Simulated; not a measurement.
# C2H9FInP: molecular dynamics (part 1 of 3)

- system: C2H9FInP, SMILES [CH3][In-]([CH3])([F])[PH3+]
- method: RKS r2SCAN-d3bj/def2-SVP

The geometry comes from this level: PBE0-D4/def2-TZVP. Figures and captions count atoms from 1; the log counts them from 0 in places.

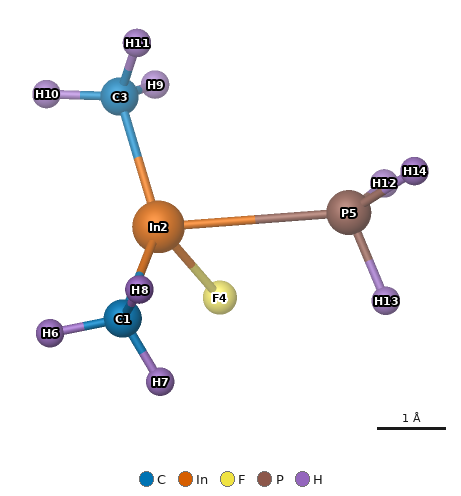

Fig. 1: The starting structure (ball-and-stick view, seen at a tilt; atoms are numbered from 1 in the order of the input). Sticks mark near contacts.

The input:
```yaml
crystal:
  periodic: [false, false, false]
  atoms:
    - {symbol: C, position_ang: [-1.867914, 1.325253, -0.546558]}
    - {symbol: In, position_ang: [-0.013603, 0.641363, 0.278170]}
    - {symbol: C, position_ang: [0.853598, 0.207010, 2.187527]}
    - {symbol: F, position_ang: [1.466471, 1.015589, -1.042026]}
    - {symbol: P, position_ang: [0.549015, -1.673556, -1.228963]}
    - {symbol: H, position_ang: [-2.170942, 2.265014, -0.082691]}
    - {symbol: H, position_ang: [-1.737538, 1.485332, -1.616994]}
    - {symbol: H, position_ang: [-2.658807, 0.591233, -0.385077]}
    - {symbol: H, position_ang: [1.915720, 0.002406, 2.051486]}
    - {symbol: H, position_ang: [0.740189, 1.055950, 2.863212]}
    - {symbol: H, position_ang: [0.374352, -0.661142, 2.642567]}
    - {symbol: H, position_ang: [1.931587, -1.929580, -1.151334]}
    - {symbol: H, position_ang: [0.491142, -1.337666, -2.595316]}
    - {symbol: H, position_ang: [0.113730, -3.016306, -1.345204]}
basis:
  gaussian: {orbitals: def2-SVP}
hamiltonian: {xc: {name: r2SCAN}, dispersion: d3bj}
md: {timestep: 2 fs, n_steps: 30, ensemble: nvt_nose_hoover, temperature: 700, initial_velocities: maxwell_boltzmann, seed: 235}
```

Launch command:
```bash
dft run in.yaml --threads 4 --pin off --events-out ev --progress --plain --max-ram 11315MiB
```

The program's output:
```
Warning: the engine holds no damping parameters fitted to this dispersion correction and functional, so the run takes those fitted to r2scan beside the three-body term, which d3bj leaves out (hamiltonian.dispersion, under Limitations)
Functional definition: r2SCAN
  name "r2SCAN"
  cite "Furness, Kaplan, Ning, Perdew & Sun, J. Phys. Chem. Lett. 11, 8208 (2020) doi:10.1021/acs.jpclett.0c02405"
  cite "Furness, Kaplan, Ning, Perdew & Sun, J. Phys. Chem. Lett. 11, 9248 (2020) doi:10.1021/acs.jpclett.0c03077"
  parent r2scan
  parameter k0 = 0.174
  parameter k1 = 0.065
  parameter a1 = 4.9479
  exchange = r2scan_x(k0 = k0, k1 = k1, a1 = a1)
  correlation = r2scan_c
1509 factors; their error is unknown
mean field evaluation 1: about -19377.9316 eV, gradient 8.0e1 eV
mean field evaluation 2: about -19345.7575 eV, gradient 1.5e2 eV
mean field evaluation 4: about -19392.7012 eV, gradient 7.4e0 eV
mean field evaluation 8: about -19392.7808 eV, gradient 1.7e-1 eV
mean field evaluation 16: about -19392.7809 eV, gradient 3.2e-5 eV
mean field -19392.78090754 eV, -712.6715534529 hartree, gradient 3.2e-5 eV, S^2 0.000000; 0 other end points of the search recorded, 0 dependent functions left out
the calculation of the forces begins
reference -19392.78092413 eV, -712.6715540627 hartree; 33, 33 occupied and 98, 98 virtual orbitals, 1509 factors
md step     0: t =     0.00 fs  T =   700.0 K  F+E_penalty+E_count = -19392.86838662 eV  E_kin = 1.085784 eV  conserved = -19391.78260263 eV  (28 SCF iters)
these checks for a lower state are left out or cut short: starts, cluster_reference, orbital_swaps, neighbouring_geometries, increment
1509 factors; their error is unknown
mean field -19392.37753655 eV, -712.6567298427 hartree, gradient 2.7e-5 eV, S^2 0.000000; 0 other end points of the search recorded, 0 dependent functions left out
the calculation of the forces begins
reference -19392.37755304 eV, -712.6567304487 hartree; 33, 33 occupied and 98, 98 virtual orbitals, 1509 factors
md step     1: t =     2.00 fs  T =   534.8 K  F+E_penalty+E_count = -19392.46503202 eV  E_kin = 0.829501 eV  conserved = -19391.63555103 eV  (29 SCF iters, 3 dispersion substeps)
[... from here on the SCF iterations and repeated set-up lines of each step are left out, up to the last step ...]
md step     2: t =     4.00 fs  T =   560.3 K  F+E_penalty+E_count = -19392.59358116 eV  E_kin = 0.869083 eV  conserved = -19391.72467621 eV  (31 SCF iters, 3 dispersion substeps)
md step     3: t =     6.00 fs  T =   524.6 K  F+E_penalty+E_count = -19392.52830047 eV  E_kin = 0.813706 eV  conserved = -19391.71506910 eV  (30 SCF iters, 3 dispersion substeps)
md step     4: t =     8.00 fs  T =   454.7 K  F+E_penalty+E_count = -19392.35023118 eV  E_kin = 0.705230 eV  conserved = -19391.64589774 eV  (30 SCF iters, 3 dispersion substeps)
md step     5: t =    10.00 fs  T =   582.9 K  F+E_penalty+E_count = -19392.67843138 eV  E_kin = 0.904200 eV  conserved = -19391.77578683 eV  (29 SCF iters, 3 dispersion substeps)
md step     6: t =    12.00 fs  T =   468.2 K  F+E_penalty+E_count = -19392.35562921 eV  E_kin = 0.726197 eV  conserved = -19391.63178487 eV  (29 SCF iters, 3 dispersion substeps)
md step     7: t =    14.00 fs  T =   527.8 K  F+E_penalty+E_count = -19392.54627472 eV  E_kin = 0.818736 eV  conserved = -19391.73084105 eV  (30 SCF iters, 3 dispersion substeps)
md step     8: t =    16.00 fs  T =   453.2 K  F+E_penalty+E_count = -19392.39931145 eV  E_kin = 0.702935 eV  conserved = -19391.70077523 eV  (29 SCF iters, 3 dispersion substeps)
md step     9: t =    18.00 fs  T =   393.7 K  F+E_penalty+E_count = -19392.25283669 eV  E_kin = 0.610651 eV  conserved = -19391.64771724 eV  (31 SCF iters, 3 dispersion substeps)
md step    10: t =    20.00 fs  T =   526.7 K  F+E_penalty+E_count = -19392.58688911 eV  E_kin = 0.816986 eV  conserved = -19391.77691270 eV  (29 SCF iters, 3 dispersion substeps)
md step    11: t =    22.00 fs  T =   402.7 K  F+E_penalty+E_count = -19392.22782842 eV  E_kin = 0.624634 eV  conserved = -19391.61185715 eV  (30 SCF iters, 3 dispersion substeps)
md step    12: t =    24.00 fs  T =   493.5 K  F+E_penalty+E_count = -19392.48414409 eV  E_kin = 0.765498 eV  conserved = -19391.72913764 eV  (30 SCF iters, 3 dispersion substeps)
md step    13: t =    26.00 fs  T =   419.5 K  F+E_penalty+E_count = -19392.32806126 eV  E_kin = 0.650632 eV  conserved = -19391.68996665 eV  (29 SCF iters, 3 dispersion substeps)
md step    14: t =    28.00 fs  T =   359.1 K  F+E_penalty+E_count = -19392.19026729 eV  E_kin = 0.557006 eV  conserved = -19391.64774404 eV  (31 SCF iters, 3 dispersion substeps)
md step    15: t =    30.00 fs  T =   450.0 K  F+E_penalty+E_count = -19392.44634975 eV  E_kin = 0.697969 eV  conserved = -19391.76513838 eV  (31 SCF iters, 3 dispersion substeps)
md step    16: t =    32.00 fs  T =   328.2 K  F+E_penalty+E_count = -19392.07500327 eV  E_kin = 0.509076 eV  conserved = -19391.58506251 eV  (30 SCF iters, 3 dispersion substeps)
md step    17: t =    34.00 fs  T =   460.6 K  F+E_penalty+E_count = -19392.40738355 eV  E_kin = 0.714508 eV  conserved = -19391.71469161 eV  (29 SCF iters, 3 dispersion substeps)
md step    18: t =    36.00 fs  T =   353.1 K  F+E_penalty+E_count = -19392.18247362 eV  E_kin = 0.547725 eV  conserved = -19391.65952525 eV  (31 SCF iters, 3 dispersion substeps)
md step    19: t =    38.00 fs  T =   298.5 K  F+E_penalty+E_count = -19392.06325640 eV  E_kin = 0.462939 eV  conserved = -19391.62767764 eV  (31 SCF iters, 3 dispersion substeps)
md step    20: t =    40.00 fs  T =   418.1 K  F+E_penalty+E_count = -19392.35834165 eV  E_kin = 0.648478 eV  conserved = -19391.74034127 eV  (30 SCF iters, 3 dispersion substeps)
md step    21: t =    42.00 fs  T =   262.7 K  F+E_penalty+E_count = -19391.92127522 eV  E_kin = 0.407425 eV  conserved = -19391.54747977 eV  (31 SCF iters, 3 dispersion substeps)
md step    22: t =    44.00 fs  T =   427.9 K  F+E_penalty+E_count = -19392.34407925 eV  E_kin = 0.663729 eV  conserved = -19391.71747003 eV  (31 SCF iters, 3 dispersion substeps)
md step    23: t =    46.00 fs  T =   363.8 K  F+E_penalty+E_count = -19392.17478657 eV  E_kin = 0.564256 eV  conserved = -19391.65187186 eV  (30 SCF iters, 3 dispersion substeps)
md step    24: t =    48.00 fs  T =   328.4 K  F+E_penalty+E_count = -19392.08881056 eV  E_kin = 0.509356 eV  conserved = -19391.62471835 eV  (31 SCF iters, 3 dispersion substeps)
md step    25: t =    50.00 fs  T =   438.0 K  F+E_penalty+E_count = -19392.36747323 eV  E_kin = 0.679366 eV  conserved = -19391.73799674 eV  (31 SCF iters, 3 dispersion substeps)
md step    26: t =    52.00 fs  T =   227.0 K  F+E_penalty+E_count = -19391.81231162 eV  E_kin = 0.352097 eV  conserved = -19391.51430096 eV  (31 SCF iters, 3 dispersion substeps)
md step    27: t =    54.00 fs  T =   390.4 K  F+E_penalty+E_count = -19392.25490152 eV  E_kin = 0.605600 eV  conserved = -19391.70757498 eV  (30 SCF iters, 3 dispersion substeps)
md step    28: t =    56.00 fs  T =   279.4 K  F+E_penalty+E_count = -19391.99891968 eV  E_kin = 0.433421 eV  conserved = -19391.62852628 eV  (30 SCF iters, 3 dispersion substeps)
md step    29: t =    58.00 fs  T =   254.2 K  F+E_penalty+E_count = -19391.93860447 eV  E_kin = 0.394232 eV  conserved = -19391.61141092 eV  (31 SCF iters, 3 dispersion substeps)
these checks for a lower state are left out or cut short: starts, cluster_reference, orbital_swaps, neighbouring_geometries, increment
1509 factors; their error is unknown
mean field -19392.16789286 eV, -712.6490255789 hartree, gradient 8.9e-6 eV, S^2 0.000000; 0 other end points of the search recorded, 0 dependent functions left out
the calculation of the forces begins
reference -19392.16790873 eV, -712.6490261622 hartree; 33, 33 occupied and 98, 98 virtual orbitals, 1509 factors
1509 factors; their error is unknown
mean field evaluation 256: about -19392.2030 eV, gradient 4.3e-1 eV
mean field -19392.16789286 eV, -712.6490255789 hartree, gradient 9.6e-6 eV, S^2 0.000000; 1 other end points of the search recorded, 0 dependent functions left out
the calculation of the forces begins
reference -19392.16790873 eV, -712.6490261622 hartree; 33, 33 occupied and 98, 98 virtual orbitals, 1509 factors
md step    30: t =    60.00 fs  T =   397.2 K  F+E_penalty+E_count = -19392.25979051 eV  E_kin = 0.616102 eV  conserved = -19391.71590992 eV  (30 SCF iters, 3 dispersion substeps)
```

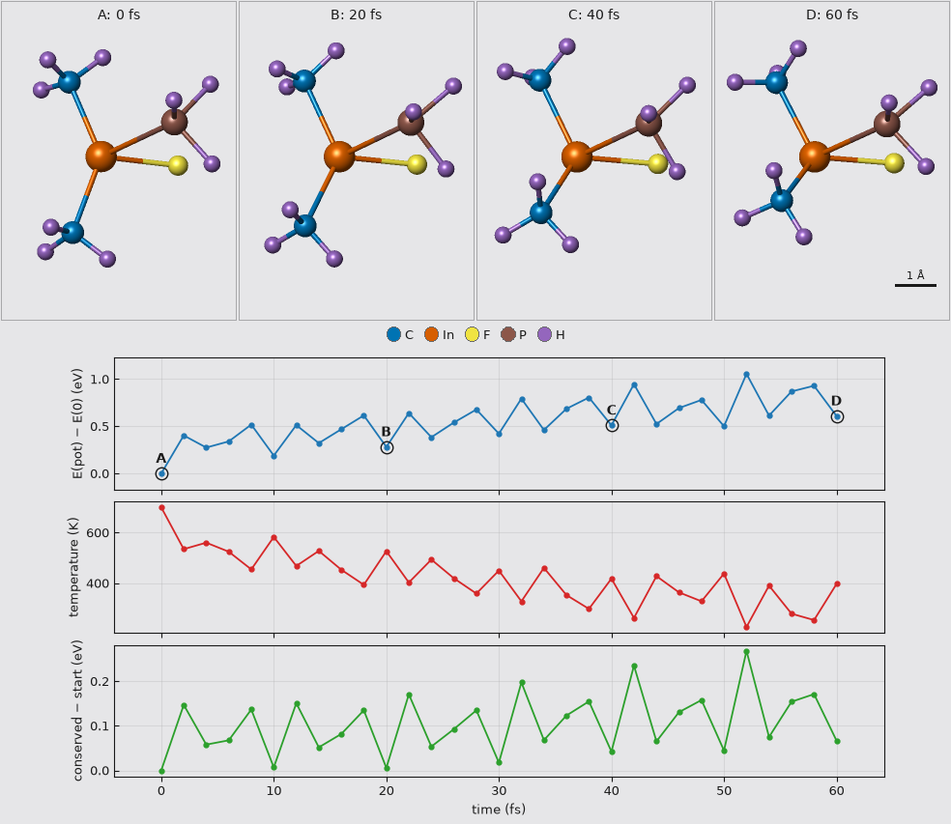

Fig. 2: Frames of the molecular dynamics (ball-and-stick, seen at a tilt) above the curves, on which the letters mark them. The trajectory kept here has 31 frames over 60 fs. The temperature starts at 700 K, ranges from 227 to 700 K and averages 355 K over the second half. The potential energy ends 0.609 eV above its first value. The conserved quantity stays within 0.27 eV. After an unweighted best fit of the last frame on the first, the root-mean-square displacement is 0.64 Å, and H11 has moved furthest (1.24 Å).

```
Total energy: -19392.25980638 eV, -712.6524033386 hartree
Atom 0 at    -1.919820     0.580071    -0.433825 Å, force    -1.586993     1.219216    -0.207286 eV/Å
Atom 1 at     0.061704     0.756327     0.265346 Å, force     0.773610    -0.799677     0.087849 eV/Å
Atom 2 at     0.543507     0.102919     2.263926 Å, force     0.704995    -0.230243     0.289909 eV/Å
Atom 3 at     1.641723     0.799286    -1.013002 Å, force    -0.221184     0.419844     0.184614 eV/Å
Atom 4 at     0.372311    -1.537190    -1.284409 Å, force     0.814169    -1.551370    -1.314461 eV/Å
Atom 5 at    -2.530755     1.325134     0.138289 Å, force     0.046318    -0.573898    -0.134562 eV/Å
Atom 6 at    -2.135671     0.835701    -1.496394 Å, force     0.310799    -0.415641     0.310830 eV/Å
Atom 7 at    -2.257679    -0.454657    -0.177369 Å, force     0.174753     0.588118    -0.159696 eV/Å
Atom 8 at     0.943100    -0.932885     2.193821 Å, force    -0.144424     0.275841    -0.201450 eV/Å
Atom 9 at     1.321876     0.676370     2.806946 Å, force    -0.423151     0.027621    -0.091601 eV/Å
Atom 10 at    -0.394007     0.038709     2.832744 Å, force     0.021083     0.205316     0.172114 eV/Å
Atom 11 at     1.713537    -2.075114    -1.309248 Å, force    -0.387738     0.224498     0.177211 eV/Å
Atom 12 at     0.431024    -1.200007    -2.696802 Å, force    -0.188613     0.089107     0.684499 eV/Å
Atom 13 at    -0.229809    -2.846904    -1.547551 Å, force     0.106375     0.521266     0.202028 eV/Å
Dipole moment:    -0.402656    -0.161687     0.150656 e Å
```

Trajectory as extended XYZ (Å, eV, eV/Å), 31 frames, from step=0 to step=30:
```
14
Properties=species:S:1:pos:R:3:forces:R:3 step=0 time_fs=0.0 energy=-19392.86839 temperature=700.0
C    -1.8679    1.3253   -0.5466    0.1010  -0.0648   0.0594
In   -0.0136    0.6414    0.2782    0.0437   0.0941  -0.0047
C     0.8536    0.2070    2.1875   -0.0715   0.0065  -0.1130
F     1.4665    1.0156   -1.0420    0.0415  -0.0480  -0.0611
P     0.5490   -1.6736   -1.2290   -0.1309   0.1895   0.2078
H    -2.1709    2.2650   -0.0827   -0.0830   0.2776   0.1374
H    -1.7375    1.4853   -1.6170    0.0376   0.0462  -0.3264
H    -2.6588    0.5912   -0.3851   -0.2364  -0.2189   0.0422
H     1.9157    0.0024    2.0515    0.3224  -0.0652  -0.0405
H     0.7402    1.0559    2.8632   -0.0324   0.2530   0.1943
H     0.3744   -0.6611    2.6426   -0.1376  -0.2610   0.1352
H     1.9316   -1.9296   -1.1513    0.1922  -0.0317   0.0067
H     0.4911   -1.3377   -2.5953   -0.0025   0.0480  -0.1891
H     0.1137   -3.0163   -1.3452   -0.0441  -0.2254  -0.0484
14
Properties=species:S:1:pos:R:3:forces:R:3 step=1 time_fs=2.0 energy=-19392.46503 temperature=534.8
C    -1.8912    1.2900   -0.5546    1.5009   2.2044   0.1562
In   -0.0076    0.6462    0.2775   -0.3424  -0.0037  -0.0676
C     0.8531    0.1976    2.1774   -4.7856   0.4013   2.7256
F     1.4696    1.0017   -1.0398    0.1393   0.0002  -0.1452
P     0.5454   -1.6636   -1.2281   -0.6523  -0.6161   0.6358
H    -2.2004    2.2287   -0.0170    0.2835  -0.4454  -0.6130
H    -1.7820    1.4565   -1.6367    0.0199   0.1962   0.0912
H    -2.6587    0.6122   -0.3912   -1.7734  -1.8685   0.4065
H     1.8366   -0.0250    2.0660    3.5584  -0.9081  -0.3140
H     0.7382    1.0667    2.9237    0.2353  -0.9389  -1.0703
H     0.2751   -0.6831    2.7123    1.1340   1.4017  -1.1253
H     1.9125   -1.9498   -1.1332    0.3781  -0.0594  -0.0912
H     0.4639   -1.2823   -2.5647    0.0682   0.0695  -0.5616
H     0.0646   -3.0337   -1.3584    0.2360   0.5668  -0.0271
14
Properties=species:S:1:pos:R:3:forces:R:3 step=2 time_fs=4.0 energy=-19392.59358 temperature=560.3
C    -1.9097    1.2618   -0.5622   -0.0293   0.8122   0.5936
In   -0.0017    0.6511    0.2769   -0.6201  -0.1135  -0.1355
C     0.8373    0.1895    2.1760   -1.4703  -0.3411   2.6334
F     1.4730    0.9877   -1.0378    0.2248   0.0528  -0.2163
P     0.5409   -1.6544   -1.2264   -0.6932  -0.8712   0.5443
H    -2.2190    2.1754    0.0253    0.2939  -0.3818  -0.8572
H    -1.8257    1.4352   -1.6528   -0.0076   0.2486   0.3662
H    -2.7266    0.5617   -0.3817   -0.0579  -0.5266   0.0406
H     1.8937   -0.0872    2.0684    0.0269  -0.1385   0.1088
H     0.7452    1.0414    2.9432    0.3172  -0.7502  -1.1537
H     0.2192   -0.6515    2.7390    1.2857   1.2040  -1.3177
H     1.9080   -1.9723   -1.1186    0.2065  -0.0064  -0.2002
H     0.4393   -1.2242   -2.5556    0.1583  -0.0506  -0.3784
H     0.0245   -3.0294   -1.3726    0.3652   0.8623  -0.0281
```
